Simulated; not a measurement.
# C2H7BO: single points with varied inputs

Aim: run C2H7BO under a spread of inputs, and see what each costs and gives.

The runs use an electronic-structure code, Gaussian basis; the settings change from run to run.

1 further run of the same task is left out (it didn't finish).

## Step 1: The geometry

The structure was relaxed beforehand with PBE0-D4 in a triple-zeta def2 set.

SMILES `BOCC`, 11 atoms, charge 0, spin multiplicity 1.

Atoms are counted from 1 here; the program's logs count them from 0.

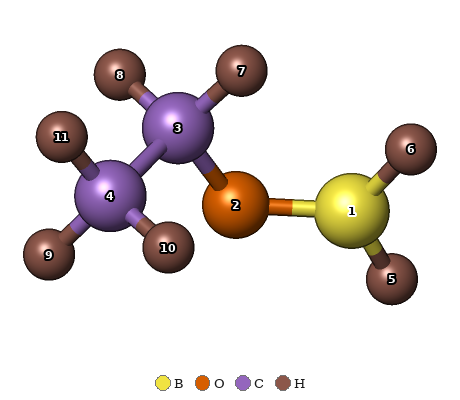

The structure; boron yellow, oxygen orange, carbon purple, hydrogen brown; atoms are numbered from 1 in the order of the file.

## Step 2: B97/cc-pVTZ

This run has atoms shaken by 0.08 Å.

Input file in.yaml:

```yaml
crystal:
  periodic: [false, false, false]
  atoms:
    - {symbol: B, position_ang: [-0.391217, 1.945299, 0.645312]}
    - {symbol: O, position_ang: [-0.723661, 0.615230, 0.036798]}
    - {symbol: C, position_ang: [-0.243898, -0.464487, 0.297977]}
    - {symbol: C, position_ang: [0.656710, -1.016294, -0.887245]}
    - {symbol: H, position_ang: [-0.906242, 2.848010, 0.155402]}
    - {symbol: H, position_ang: [0.436321, 1.721028, 1.446164]}
    - {symbol: H, position_ang: [0.272624, -0.605556, 1.287673]}
    - {symbol: H, position_ang: [-1.122275, -1.205623, 0.504137]}
    - {symbol: H, position_ang: [-0.071504, -1.060910, -1.817944]}
    - {symbol: H, position_ang: [1.459330, -0.540055, -1.085396]}
    - {symbol: H, position_ang: [0.911040, -2.039767, -0.617045]}
basis:
  gaussian: {orbitals: cc-pVTZ}
hamiltonian: {xc: {name: B97}}
```

Started as:

```bash
$ dft run in.yaml --threads 4 --pin off --events-out ev --progress --plain --max-ram 10444MiB
```

What it wrote:

```text
Functional definition: B97
  name "B97"
  cite "Becke, J. Chem. Phys. 107, 8554 (1997) doi:10.1063/1.475007"
  parameter cx = 0.1943
  parameter cx0 = 0.8094
  parameter cx1 = 0.5073
  parameter cx2 = 0.7481
  parameter css0 = 0.1737
  parameter css1 = 2.3487
  parameter css2 = -2.4868
  parameter cos0 = 0.9454
  parameter cos1 = 0.7471
  parameter cos2 = -4.5961
  exchange = spin_sum(e_x_unif_s*poly(b97_u_x, cx0, cx1, cx2)) + cx*exact_x
  correlation = spin_sum(e_c_pw_same_spin*poly(b97_u_same, css0, css1, css2))
      + integral(e_c_pw_opposite_spin*poly(b97_u_opposite, cos0, cos1, cos2))
1127 factors; their error is unknown
mean field evaluation 1: about -4902.0664 eV, gradient 6.2e1 eV
mean field evaluation 2: about -4882.8870 eV, gradient 1.1e2 eV
mean field evaluation 4: about -4910.1311 eV, gradient 6.4e0 eV
mean field evaluation 8: about -4910.1960 eV, gradient 4.5e-1 eV
mean field evaluation 16: about -4910.1962 eV, gradient 3.4e-5 eV
mean field -4910.19623866 eV, -180.4463835202 hartree, gradient 3.4e-5 eV, S^2 0.000000; 0 other end points of the search recorded, 0 dependent functions left out
reference -4910.19626582 eV, -180.4463845182 hartree; 16, 16 occupied and 202, 202 virtual orbitals, 1127 factors
Total energy: -4910.19626582 eV, -180.4463845182 hartree
```

Run time: 2.9 s. Hardware: 4 threads of Arm Neoverse V1, shared host.

## Step 3: B3LYP/pcseg-2

Options: charge -1, multiplicity 2, atoms shaken by 0.03 Å, D4 dispersion.

Input file in.yaml:

```yaml
crystal:
  periodic: [false, false, false]
  atoms:
    - {symbol: B, position_ang: [-0.349139, 1.809650, 0.647036]}
    - {symbol: O, position_ang: [-0.782500, 0.649553, -0.017864]}
    - {symbol: C, position_ang: [-0.269359, -0.567700, 0.231389]}
    - {symbol: C, position_ang: [0.533419, -1.124158, -0.896632]}
    - {symbol: H, position_ang: [-0.907001, 2.816668, 0.319982]}
    - {symbol: H, position_ang: [0.385714, 1.706338, 1.534376]}
    - {symbol: H, position_ang: [0.300961, -0.462205, 1.178898]}
    - {symbol: H, position_ang: [-1.108871, -1.206347, 0.568886]}
    - {symbol: H, position_ang: [-0.092793, -1.114201, -1.760653]}
    - {symbol: H, position_ang: [1.378261, -0.480605, -1.078375]}
    - {symbol: H, position_ang: [0.914974, -2.157884, -0.702888]}
basis:
  gaussian: {orbitals: pcseg-2}
total_charge: -1
magnetization: {spin_polarized: true, initial_magnetization: 1}
hamiltonian: {xc: {name: B3LYP}, dispersion: d4}
```

The command is unchanged.

What it wrote (excerpt; [...] marks lines left out):

```text
Functional definition: B3LYP
  name "B3LYP"
  cite "Stephens, Devlin, Chabalowski & Frisch, J. Phys. Chem. 98, 11623 (1994) doi:10.1021/j100096a001"
  cite "Becke, Phys. Rev. A 38, 3098 (1988) doi:10.1103/PhysRevA.38.3098"
  cite "Lee, Yang & Parr, Phys. Rev. B 37, 785 (1988) doi:10.1103/PhysRevB.37.785"
  cite "Vosko, Wilk & Nusair, Can. J. Phys. 58, 1200 (1980) doi:10.1139/p80-159"
[...]
1016 factors; their error is unknown
[...]
mean field -4913.30947570 eV, -180.5607928712 hartree, gradient 7.4e-6 eV, S^2 0.751966; 3 other end points of the search recorded, 0 dependent functions left out
reference -4913.30976616 eV, -180.5608035452 hartree; 17, 16 occupied and 201, 202 virtual orbitals, 1016 factors
Total energy: -4913.61193690 eV, -180.5719081154 hartree
```

It took 5.5 s on 4 threads of Arm Neoverse V1, shared host; peak memory 0.51 GiB.

⟨S²⟩ 0.752.

## Step 4: r2SCAN50/def2-SVP

Set apart from the defaults: atoms shaken by 0.15 Å, finite nuclei, high accuracy.

Input file in.yaml:

```yaml
crystal:
  periodic: [false, false, false]
  atoms:
    - {symbol: B, position_ang: [-0.576514, 1.803333, 0.999002]}
    - {symbol: O, position_ang: [-0.759165, 0.810819, -0.162804]}
    - {symbol: C, position_ang: [-0.116130, -0.393530, 0.254915]}
    - {symbol: C, position_ang: [0.371415, -1.044474, -0.914587]}
    - {symbol: H, position_ang: [-0.891862, 2.696999, 0.148661]}
    - {symbol: H, position_ang: [0.125180, 1.967717, 1.554591]}
    - {symbol: H, position_ang: [0.421540, -0.534536, 1.207263]}
    - {symbol: H, position_ang: [-1.038085, -1.098856, 0.516850]}
    - {symbol: H, position_ang: [-0.087227, -1.189488, -1.696201]}
    - {symbol: H, position_ang: [1.540305, -0.328333, -0.926857]}
    - {symbol: H, position_ang: [0.581422, -2.211815, -0.509987]}
basis:
  gaussian: {orbitals: def2-SVP, nuclear_model: gaussian}
hamiltonian: {xc: {name: r2SCAN50}}
accuracy: high
output: {forces: true}
```

The command is unchanged.

What it wrote (excerpt; [...] marks lines left out):

```text
Functional definition: r2SCAN50
  name "r2SCAN50"
  cite "Bursch, Neugebauer, Ehlert & Grimme, J. Chem. Phys. 156, 134105 (2022) doi:10.1063/5.0086040"
  cite "Furness, Kaplan, Ning, Perdew & Sun, J. Phys. Chem. Lett. 11, 8208 (2020) doi:10.1021/acs.jpclett.0c02405"
  cite "Furness, Kaplan, Ning, Perdew & Sun, J. Phys. Chem. Lett. 11, 9248 (2020) doi:10.1021/acs.jpclett.0c03077"
  parent r2scan
[...]
2260 factors; integrals over basis functions are off by at most 3.6e-9 eV
[...]
mean field -4897.46945359 eV, -179.9786827955 hartree, gradient 1.9e-8 eV, S^2 0.000000; 0 other end points of the search recorded, 0 dependent functions left out
[...]
reference -4897.46945407 eV, -179.9786828132 hartree; 16, 16 occupied and 75, 75 virtual orbitals, 2260 factors
Total energy: -4897.46945407 eV, -179.9786828132 hartree
[...]
Atom 1 at    -0.759165     0.810819    -0.162804 Å, force     2.655947     1.222955     7.224541 eV/Å
Atom 2 at    -0.116130    -0.393530     0.254915 Å, force    -7.354513    -2.631331     0.207963 eV/Å
Atom 3 at     0.371415    -1.044474    -0.914587 Å, force    12.613598    -1.077020    10.002794 eV/Å
Atom 4 at    -0.891862     2.696999     0.148661 Å, force    -0.660981     0.448261     2.516369 eV/Å
Atom 5 at     0.125180     1.967717     1.554591 Å, force    11.266584     1.230944    10.808454 eV/Å
Atom 6 at     0.421540    -0.534536     1.207263 Å, force     0.648252     1.264618    -0.713578 eV/Å
Atom 7 at    -1.038085    -1.098856     0.516850 Å, force     1.276888     1.294677     0.018643 eV/Å
Atom 8 at    -0.087227    -1.189488    -1.696201 Å, force    -5.477005    -0.360218    -8.772829 eV/Å
Atom 9 at     1.540305    -0.328333    -0.926857 Å, force    -3.320235    -2.932446    -1.428609 eV/Å
Atom 10 at     0.581422    -2.211815    -0.509987 Å, force     0.203200     3.234794    -1.357325 eV/Å
Dipole moment:     0.090485    -0.273801     0.412740 e Å
```

It took 5 s on 4 threads of Arm Neoverse V1, shared host.

Largest force 22.041 eV/Å, dipole 2.42 D.

## Step 5: CAM-B3LYP/aug-cc-pVTZ

Set apart from the defaults: D3(BJ) dispersion.

Input file in.yaml:

```yaml
crystal:
  periodic: [false, false, false]
  atoms:
    - {symbol: B, position_ang: [-0.401889, 1.809012, 0.647507]}
    - {symbol: O, position_ang: [-0.780789, 0.708636, -0.013833]}
    - {symbol: C, position_ang: [-0.253918, -0.576814, 0.286856]}
    - {symbol: C, position_ang: [0.532735, -1.105213, -0.886893]}
    - {symbol: H, position_ang: [-0.897307, 2.844656, 0.309147]}
    - {symbol: H, position_ang: [0.403609, 1.733130, 1.539251]}
    - {symbol: H, position_ang: [0.369558, -0.516037, 1.185583]}
    - {symbol: H, position_ang: [-1.105122, -1.228214, 0.503860]}
    - {symbol: H, position_ang: [-0.088227, -1.135529, -1.784112]}
    - {symbol: H, position_ang: [1.400164, -0.473250, -1.089526]}
    - {symbol: H, position_ang: [0.886485, -2.117379, -0.677337]}
basis:
  gaussian: {orbitals: aug-cc-pVTZ}
hamiltonian: {xc: {name: CAM-B3LYP}, dispersion: d3bj}
output: {forces: true}
```

The command is unchanged.

What it wrote (excerpt; [...] marks lines left out):

```text
Functional definition: CAM-B3LYP
  name "CAM-B3LYP"
  cite "Yanai, Tew & Handy, Chem. Phys. Lett. 393, 51 (2004) doi:10.1016/j.cplett.2004.06.011"
  cite "Iikura, Tsuneda, Yanai & Hirao, J. Chem. Phys. 115, 3540 (2001) doi:10.1063/1.1383587"
  cite "Becke, Phys. Rev. A 38, 3098 (1988) doi:10.1103/PhysRevA.38.3098"
  cite "Lee, Yang & Parr, Phys. Rev. B 37, 785 (1988) doi:10.1103/PhysRevB.37.785"
  cite "Vosko, Wilk & Nusair, Can. J. Phys. 58, 1200 (1980) doi:10.1139/p80-159"
[...]
  # Exact exchange under (alpha + beta erf(omega r))/r, Becke's under what is left of 1/r.
[...]
1296 factors; their error is unknown
575 factors; integrals over basis functions are off by at most 3.3e-5 eV
[...]
mean field -4911.75980785 eV, -180.5038436280 hartree, gradient 2.6e-5 eV, S^2 0.000000; 0 other end points of the search recorded, 0 dependent functions left out
[...]
Atom 1 at    -0.780789     0.708636    -0.013833 Å, force     0.036665     0.159298     0.074424 eV/Å
Atom 2 at    -0.253918    -0.576814     0.286856 Å, force    -0.012874    -0.218930     0.133933 eV/Å
Atom 3 at     0.532735    -1.105213    -0.886893 Å, force     0.069099    -0.049357    -0.097724 eV/Å
Atom 4 at    -0.897307     2.844656     0.309147 Å, force     0.072706    -0.122031     0.055445 eV/Å
Atom 5 at     0.403609     1.733130     1.539251 Å, force    -0.105525     0.004009    -0.118260 eV/Å
Atom 6 at     0.369558    -0.516037     1.185583 Å, force    -0.073126    -0.001268    -0.103955 eV/Å
Atom 7 at    -1.105122    -1.228214     0.503860 Å, force     0.092896     0.072764    -0.021922 eV/Å
Atom 8 at    -0.088227    -1.135529    -1.784112 Å, force     0.053127     0.005776     0.083540 eV/Å
Atom 9 at     1.400164    -0.473250    -1.089526 Å, force    -0.077837    -0.053115     0.017183 eV/Å
Atom 10 at     0.886485    -2.117379    -0.677337 Å, force    -0.028283     0.088241    -0.018224 eV/Å
Dipole moment:     0.145946    -0.336466     0.048376 e Å
```

Wall time 7.5 s (4 threads of Arm Neoverse V1, shared host); peak memory 1.5 GiB.

Largest force 0.257 eV/Å, dipole 1.78 D.

## Step 6: revPBE/def2-TZVP

Set apart from the defaults: density fitting with def2-universal-jkfit, D3(BJ) dispersion.

Changes to in.yaml since step 5:

```diff
@@ -15,4 +15,4 @@
 basis:
-  gaussian: {orbitals: aug-cc-pVTZ}
-hamiltonian: {xc: {name: CAM-B3LYP}, dispersion: d3bj}
+  gaussian: {orbitals: def2-TZVP, fitting: {mean_field: def2-universal-jkfit}}
+hamiltonian: {xc: {name: revPBE}, dispersion: d3bj}
 output: {forces: true}
```

Launched as before.

What it wrote (excerpt; [...] marks lines left out):

```text
Functional definition: revPBE
  name "revPBE"
  cite "Zhang & Yang, Phys. Rev. Lett. 80, 890 (1998) doi:10.1103/PhysRevLett.80.890"
  cite "Perdew, Burke & Ernzerhof, Phys. Rev. Lett. 77, 3865 (1996) doi:10.1103/PhysRevLett.77.3865"
[...]
428 factors; integrals over basis functions are off by at most 8.8e-1 eV
[...]
mean field -4912.49098099 eV, -180.5307137454 hartree, gradient 8.3e-5 eV, S^2 0.000000; 0 other end points of the search recorded, 0 dependent functions left out
[...]
reference -4912.49103807 eV, -180.5307158431 hartree; 16, 16 occupied and 150, 150 virtual orbitals, 428 factors
Total energy: -4912.92962630 eV, -180.5468336632 hartree
Atom 0 at    -0.401889     1.809012     0.647507 Å, force     0.164004     0.453419     0.277037 eV/Å
Atom 1 at    -0.780789     0.708636    -0.013833 Å, force    -0.501042     0.113482    -0.485484 eV/Å
Atom 2 at    -0.253918    -0.576814     0.286856 Å, force     0.114848    -0.358248     0.205322 eV/Å
Atom 3 at     0.532735    -1.105213    -0.886893 Å, force     0.090194    -0.073033    -0.129399 eV/Å
Atom 4 at    -0.897307     2.844656     0.309147 Å, force    -0.078602     0.152277    -0.058835 eV/Å
Atom 5 at     0.403609     1.733130     1.539251 Å, force     0.116973     0.001801     0.132796 eV/Å
Atom 6 at     0.369558    -0.516037     1.185583 Å, force     0.154744    -0.012980     0.225692 eV/Å
Atom 7 at    -1.105122    -1.228214     0.503860 Å, force    -0.213372    -0.166613     0.057482 eV/Å
Atom 8 at    -0.088227    -1.135529    -1.784112 Å, force    -0.136648    -0.015777    -0.218724 eV/Å
Atom 9 at     1.400164    -0.473250    -1.089526 Å, force     0.204122     0.143442    -0.049152 eV/Å
Atom 10 at     0.886485    -2.117379    -0.677337 Å, force     0.084780    -0.237771     0.043265 eV/Å
Dipole moment:     0.125091    -0.356448     0.017028 e Å
```

Wall time 1.1 s (4 threads of Arm Neoverse V1, shared host).

Largest force 0.707 eV/Å, dipole 1.82 D.

(Part 1 of 2 ends here.)
